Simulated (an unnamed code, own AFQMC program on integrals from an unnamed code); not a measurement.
**MoCN₂H₆O (singlet): quantum Monte Carlo beside coupled cluster, def2-SVP**

Aim: compute MoCN₂H₆O (singlet) with auxiliary-field quantum Monte Carlo on the same integrals as coupled cluster, and set the energies side by side.

The runs use the unnamed code, Gaussian basis, and an in-house AFQMC program on its integrals; all values are calculated; def2-SVP, frozen cores.

Plan: PBE (unrestricted); CCSD(T) on RHF; r2SCAN (unrestricted); PBE0 (unrestricted); B3LYP (unrestricted); wB97M-V (unrestricted); B2PLYP (unrestricted); Phaseless AFQMC, CISD trial on RHF; Phaseless AFQMC, single-determinant trial on RHF; UHF; CCSD(T) on UHF; Phaseless AFQMC, single-determinant trial on UHF.

2 further runs of the same task are left out: 2 that didn't finish.

## (1) The geometry

The geometry is a PBE0/def2-SVP stationary point (not a proven minimum). No spin-orbit coupling is included. Elements past krypton take def2 core potentials.

11 atoms, charge 0, spin multiplicity 1.

Atoms are counted from 1 here; the program's logs count them from 0.

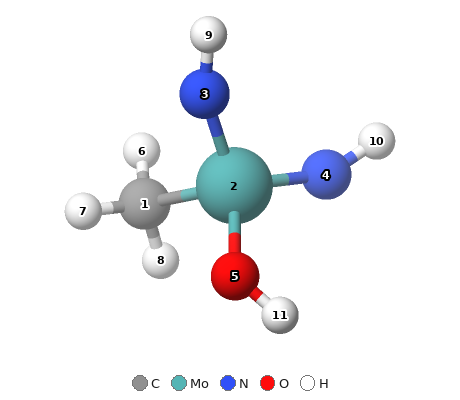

The geometry (carbon grey, molybdenum teal, nitrogen blue, oxygen red, hydrogen white); atoms are numbered from 1 in the order of the file.

## (2) PBE (unrestricted)

in.yaml

```yaml
crystal:
  periodic: [false, false, false]
  atoms:
    - {symbol: C, position_ang: [-1.523465, 0.381099, 0.437502]}
    - {symbol: Mo, position_ang: [0.415905, -0.254037, -0.107190]}
    - {symbol: N, position_ang: [1.279410, -0.260598, 1.382804]}
    - {symbol: N, position_ang: [0.979940, 0.990082, -1.161146]}
    - {symbol: O, position_ang: [0.358362, -1.954847, -0.927285]}
    - {symbol: H, position_ang: [-1.515519, 1.357055, 0.943523]}
    - {symbol: H, position_ang: [-1.956446, -0.368449, 1.119867]}
    - {symbol: H, position_ang: [-2.139378, 0.457579, -0.473232]}
    - {symbol: H, position_ang: [2.003862, -0.043618, 2.062405]}
    - {symbol: H, position_ang: [1.612090, 1.752214, -1.399076]}
    - {symbol: H, position_ang: [0.550739, -2.113481, -1.857671]}
basis:
  gaussian: {orbitals: def2-SVP}
magnetization: {spin_polarized: true, initial_magnetization: 0}
hamiltonian: {xc: {name: PBE}}
output: {orbitals: {seedname: orbitals}}
```

Started as:

```
$ dft run in.yaml --threads 1 --pin off --events-out ev --progress --plain --max-ram 8192MiB --backend cpu
```

The program printed:

```text
Functional definition: PBE
  name "PBE"
  cite "Perdew, Burke & Ernzerhof, Phys. Rev. Lett. 77, 3865 (1996) doi:10.1103/PhysRevLett.77.3865"
  parent pbe
  parameter kappa = 0.804
  parameter beta = 0.06672455060314922
  exchange = pbe_x(kappa = kappa, mu = beta*pi^2/3)
  correlation = pbe_c(beta = beta)
1296 factors; their error is unknown
mean field evaluation 1: about -7981.3640 eV, gradient 8.3e1 eV
mean field evaluation 2: about -7788.5049 eV, gradient 2.0e2 eV
mean field evaluation 4: about -8007.8686 eV, gradient 1.6e1 eV
mean field evaluation 8: about -8008.8361 eV, gradient 1.3e0 eV
mean field evaluation 16: about -8008.7932 eV, gradient 1.5e-2 eV
mean field -8008.79322396 eV, -294.3177224256 hartree, gradient 1.9e-5 eV, S^2 0.000000; 0 other end points of the search recorded, 0 dependent functions left out
reference -8008.79330095 eV, -294.3177252547 hartree; 24, 24 occupied and 93, 93 virtual orbitals, 1296 factors
Total energy: -8008.79330095 eV, -294.3177252547 hartree
```

Run time: 6.5 s. Hardware: 1 thread of AMD EPYC 7R13 (Zen 3), shared host; peak memory 0.72 GiB.

From the report: ⟨S²⟩ of the determinant 0.000 (pure singlet: 0.00).

## (3) CCSD(T) on RHF

Changes to in.yaml since step 2:

```diff
@@ -16,4 +16,3 @@
   gaussian: {orbitals: def2-SVP}
-magnetization: {spin_polarized: true, initial_magnetization: 0}
-hamiltonian: {xc: {name: PBE}}
-output: {orbitals: {seedname: orbitals}}
+magnetization: {spin_polarized: false}
+correlation: {method: ccsd_t, electrons: outside_noble_gas, hamiltonian_folder: ham}
```

Started as:

```
$ dft run in.yaml --threads 1 --pin off --events-out ev --progress --plain --max-ram 24576MiB --backend cuda --devices 0, --max-vram 18GiB
```

The program printed, cut to the lines that bear on the results:

```text
Functional definition: HF
  name "HF"
  cite "Fock, Z. Phys. 61, 126 (1930) doi:10.1007/BF01340294"
  parent pbe
[...]
1205 factors; integrals over basis functions are off by at most 1.2e-3 eV
[...]
mean field -7957.48804557 eV, -292.4322918954 hartree, gradient 2.1e-6 eV, S^2 0.000000; 0 other end points of the search recorded, 0 dependent functions left out; unrestricted orbitals would lower it
8 core orbitals not correlated: weight in the atoms' cores, before any rotation towards them, 0.990 or more for the frozen orbitals, at most 0.005 for the correlated occupied ones
reference -7957.48804557 eV, -292.4322918954 hartree; 16, 16 occupied and 93, 93 virtual orbitals, 1205 factors
second order -26.31694742 eV of doubles, -0.00000000 eV of singles
cycle   1  -23.87718836 eV  change     2.4e0 eV  update   2.7e-1
[...]
cycle  12  -25.63297697 eV  change    1.5e-5 eV  update   1.3e-5
perturbative correction -1.34954466 eV, -0.0495948516 hartree
Total energy: -7984.47056720 eV, -293.4238812762 hartree
```

It took 9.5 s on 1 × NVIDIA H100 80GB HBM3 with 1 thread of AMD EPYC 7R13 (Zen 3), shared host; peak host memory 0.79 GiB.

From the report: correlation -26.9825 eV; T1 0.024; largest double amplitude 0.05.

This run also writes the integrals to the folder ham.

## (4) r2SCAN (unrestricted)

Changes to in.yaml since step 3:

```diff
@@ -16,3 +16,3 @@
   gaussian: {orbitals: def2-SVP}
-magnetization: {spin_polarized: false}
-correlation: {method: ccsd_t, electrons: outside_noble_gas, hamiltonian_folder: ham}
+magnetization: {spin_polarized: true, initial_magnetization: 0}
+hamiltonian: {xc: {name: r2SCAN}}
```

Started as:

```
$ dft run in.yaml --threads 1 --pin off --events-out ev --progress --plain --max-ram 8192MiB --backend cpu
```

The program printed:

```text
Functional definition: r2SCAN
  name "r2SCAN"
  cite "Furness, Kaplan, Ning, Perdew & Sun, J. Phys. Chem. Lett. 11, 8208 (2020) doi:10.1021/acs.jpclett.0c02405"
  cite "Furness, Kaplan, Ning, Perdew & Sun, J. Phys. Chem. Lett. 11, 9248 (2020) doi:10.1021/acs.jpclett.0c03077"
  parent r2scan
  parameter k0 = 0.174
  parameter k1 = 0.065
  parameter a1 = 4.9479
  exchange = r2scan_x(k0 = k0, k1 = k1, a1 = a1)
  correlation = r2scan_c
1296 factors; their error is unknown
mean field evaluation 1: about -7989.4429 eV, gradient 7.6e1 eV
mean field evaluation 2: about -7826.9295 eV, gradient 1.9e2 eV
mean field evaluation 4: about -8011.9476 eV, gradient 1.3e1 eV
mean field evaluation 8: about -8012.6044 eV, gradient 7.2e-1 eV
mean field evaluation 16: about -8012.5622 eV, gradient 1.3e-3 eV
mean field -8012.56222628 eV, -294.4562307060 hartree, gradient 9.4e-6 eV, S^2 0.000000; 0 other end points of the search recorded, 0 dependent functions left out
reference -8012.56226504 eV, -294.4562321306 hartree; 24, 24 occupied and 93, 93 virtual orbitals, 1296 factors
Total energy: -8012.56226504 eV, -294.4562321306 hartree
```

Wall time 13 s (1 thread of AMD EPYC 7R13 (Zen 3), shared host); peak memory 0.72 GiB.

From the report: ⟨S²⟩ of the determinant 0.000 (pure singlet: 0.00).

## (5) PBE0 (unrestricted)

Changes to in.yaml since step 4:

```diff
@@ -17,2 +17,3 @@
 magnetization: {spin_polarized: true, initial_magnetization: 0}
-hamiltonian: {xc: {name: r2SCAN}}
+hamiltonian: {xc: {name: PBE0}}
+output: {orbitals: {seedname: orbitals}}
```

Launched as before.

The program printed:

```text
Functional definition: PBE0
  name "PBE0"
  cite "Adamo & Barone, J. Chem. Phys. 110, 6158 (1999) doi:10.1063/1.478522"
  cite "Perdew, Burke & Ernzerhof, Phys. Rev. Lett. 77, 3865 (1996) doi:10.1103/PhysRevLett.77.3865"
  parent pbe
  parameter a = 0.25
  parameter kappa = 0.804
  parameter beta = 0.06672455060314922
  exchange = (1 - a)*pbe_x(kappa = kappa, mu = beta*pi^2/3) + a*exact_x
  correlation = pbe_c(beta = beta)
1335 factors; their error is unknown
mean field evaluation 1: about -7988.2373 eV, gradient 6.9e1 eV
mean field evaluation 2: about -7883.4153 eV, gradient 1.7e2 eV
mean field evaluation 4: about -8006.7264 eV, gradient 9.7e0 eV
mean field evaluation 8: about -8007.0886 eV, gradient 2.0e-1 eV
mean field evaluation 16: about -8007.1137 eV, gradient 2.7e-3 eV
mean field -8007.11370025 eV, -294.2560010678 hartree, gradient 1.3e-5 eV, S^2 0.000000; 0 other end points of the search recorded, 0 dependent functions left out
reference -8007.11375766 eV, -294.2560031773 hartree; 24, 24 occupied and 93, 93 virtual orbitals, 1335 factors
Total energy: -8007.11375766 eV, -294.2560031773 hartree
```

It took 9 s on 1 thread of AMD EPYC 7R13 (Zen 3), shared host; peak memory 2.9 GiB.

From the report: ⟨S²⟩ of the determinant 0.000 (pure singlet: 0.00).

## (6) B3LYP (unrestricted)

Changes to in.yaml since step 5:

```diff
@@ -17,3 +17,2 @@
 magnetization: {spin_polarized: true, initial_magnetization: 0}
-hamiltonian: {xc: {name: PBE0}}
-output: {orbitals: {seedname: orbitals}}
+hamiltonian: {xc: {name: B3LYP}}
```

Launched as before.

The program printed, cut to the lines that bear on the results:

```text
Functional definition: B3LYP
  name "B3LYP"
  cite "Stephens, Devlin, Chabalowski & Frisch, J. Phys. Chem. 98, 11623 (1994) doi:10.1021/j100096a001"
  cite "Becke, Phys. Rev. A 38, 3098 (1988) doi:10.1103/PhysRevA.38.3098"
  cite "Lee, Yang & Parr, Phys. Rev. B 37, 785 (1988) doi:10.1103/PhysRevB.37.785"
  cite "Vosko, Wilk & Nusair, Can. J. Phys. 58, 1200 (1980) doi:10.1139/p80-159"
[...]
1330 factors; their error is unknown
[...]
mean field -8015.22889900 eV, -294.5542291210 hartree, gradient 1.1e-5 eV, S^2 0.000000; 0 other end points of the search recorded, 0 dependent functions left out
reference -8015.22923710 eV, -294.5542415459 hartree; 24, 24 occupied and 93, 93 virtual orbitals, 1330 factors
Total energy: -8015.22923710 eV, -294.5542415459 hartree
```

Wall time 7.5 s (1 thread of AMD EPYC 7R13 (Zen 3), shared host); peak memory 2.9 GiB.

From the report: ⟨S²⟩ of the determinant 0.000 (pure singlet: 0.00).

## (7) wB97M-V (unrestricted)

Changes to in.yaml since step 6:

```diff
@@ -17,2 +17,3 @@
 magnetization: {spin_polarized: true, initial_magnetization: 0}
-hamiltonian: {xc: {name: B3LYP}}
+hamiltonian: {xc: {name: wB97M-V}}
+output: {orbitals: {seedname: orbitals}}
```

Launched as before.

The program printed, cut to the lines that bear on the results:

```text
Functional definition: wB97M-V
  name "wB97M-V"
  cite "Mardirossian & Head-Gordon, J. Chem. Phys. 144, 214110 (2016) doi:10.1063/1.4952647"
  cite "Becke, J. Chem. Phys. 107, 8554 (1997) doi:10.1063/1.475007"
  cite "Vydrov & Van Voorhis, J. Chem. Phys. 133, 244103 (2010) doi:10.1063/1.3521275"
  # Of w^i u^j: cxij and so on, Table III.
[...]
  gx(w, u) = 1 - cx + cx01*u + cx10*w
  gss(w, u) = css00 + css04*u^4 + css10*w + css20*w^2 + css43*w^4*u^3
  gos(w, u) = cos00 + cos10*w + (cos20 + cos21*u)*w^2 + (cos60 + cos61*u)*w^6
[...]
      + integral(e_c_pw_mod_opposite_spin*gos(b97_w_opposite, b97_u_opposite)) + vv10(b, c)
1314 factors; their error is unknown
311 factors; integrals over basis functions are off by at most 7.5e-6 eV
[...]
mean field -8009.01896832 eV, -294.3260183776 hartree, gradient 6.7e-5 eV, S^2 0.000000; 0 other end points of the search recorded, 0 dependent functions left out
reference -8009.01905721 eV, -294.3260216443 hartree; 24, 24 occupied and 93, 93 virtual orbitals, 1314 factors
Total energy: -8009.01905721 eV, -294.3260216443 hartree
```

Wall time 24 s (1 thread of AMD EPYC 7R13 (Zen 3), shared host); peak memory 2.9 GiB.

From the report: ⟨S²⟩ of the determinant 0.000 (pure singlet: 0.00).

## (8) B2PLYP (unrestricted)

Changes to in.yaml since step 7:

```diff
@@ -17,3 +17,3 @@
 magnetization: {spin_polarized: true, initial_magnetization: 0}
-hamiltonian: {xc: {name: wB97M-V}}
-output: {orbitals: {seedname: orbitals}}
+hamiltonian: {xc: {name: B2PLYP}}
+correlation: {electrons: outside_noble_gas}
```

Launched as before.

The program printed, cut to the lines that bear on the results:

```text
Functional definition: B2PLYP
  name "B2PLYP"
  cite "Grimme, J. Chem. Phys. 124, 034108 (2006) doi:10.1063/1.2148954"
  cite "Becke, Phys. Rev. A 38, 3098 (1988) doi:10.1103/PhysRevA.38.3098"
  cite "Lee, Yang & Parr, Phys. Rev. B 37, 785 (1988) doi:10.1103/PhysRevB.37.785"
[...]
1205 factors; integrals over basis functions are off by at most 1.2e-3 eV
[...]
mean field -7994.41195746 eV, -293.7892206297 hartree, gradient 3.5e-6 eV, S^2 0.000000; 0 other end points of the search recorded, 0 dependent functions left out
8 core orbitals not correlated: weight in the atoms' cores, before any rotation towards them, 0.992 or more for the frozen orbitals, at most 0.003 for the correlated occupied ones
reference -7994.41216673 eV, -293.7892283202 hartree; 16, 16 occupied and 93, 93 virtual orbitals, 1205 factors
second order -33.78369133 eV of doubles, -0.00000000 eV of singles
Total energy: -8003.53376339 eV, -294.1244408145 hartree
```

Wall time 12 s (1 thread of AMD EPYC 7R13 (Zen 3), shared host); peak memory 2.9 GiB.

From the report: ⟨S²⟩ of the determinant 0.000 (pure singlet: 0.00).

(Continued in part 2 of 2.)
